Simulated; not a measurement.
# Relaxation around a P vacancy in SrCd₂P₂

A P vacancy in SrCd₂P₂, a crystal with space group P3̄m1: neutral, in a supercell of 39 atoms whose total spin moment was set to 1 μB. The atoms were relaxed with PBEsol.

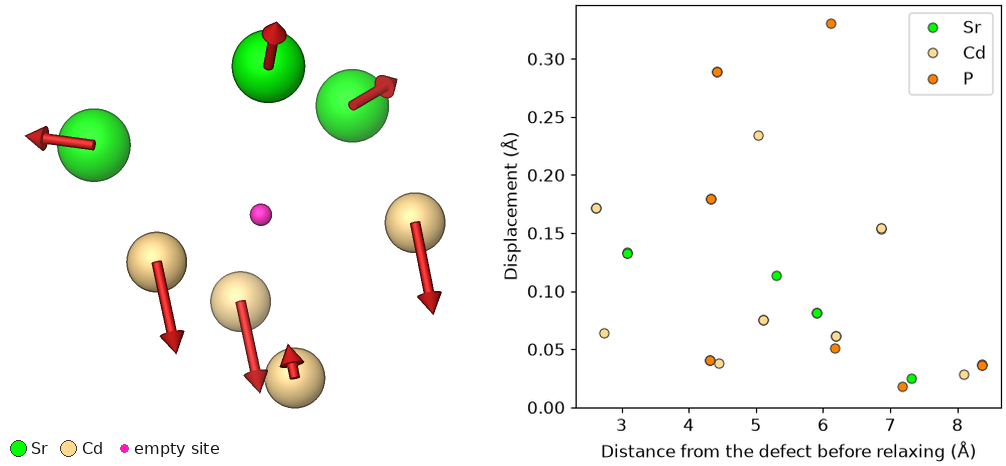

Left: the surroundings of the defect before relaxing, with arrows 9 times as long as the displacements. Right: how far each atom moves.

The nearest neighbours of the empty site are four Cd. Some of them move toward it and others away: Cd from 2.61–2.74 Å to 2.67 Å. Most of their motion is sideways. The largest displacement is 0.33 Å; beyond 4.3 Å, half the shortest distance between a defect and its periodic image, no atom moves by more than 0.34 Å.

The run (relaxation of atoms, PBEsol, spin-polarised, Sr8Cd16P15, 39 atoms, k-mesh 1×1×1, cutoff 420 eV) took 61 s on 4 threads of Arm Neoverse V2, shared host.
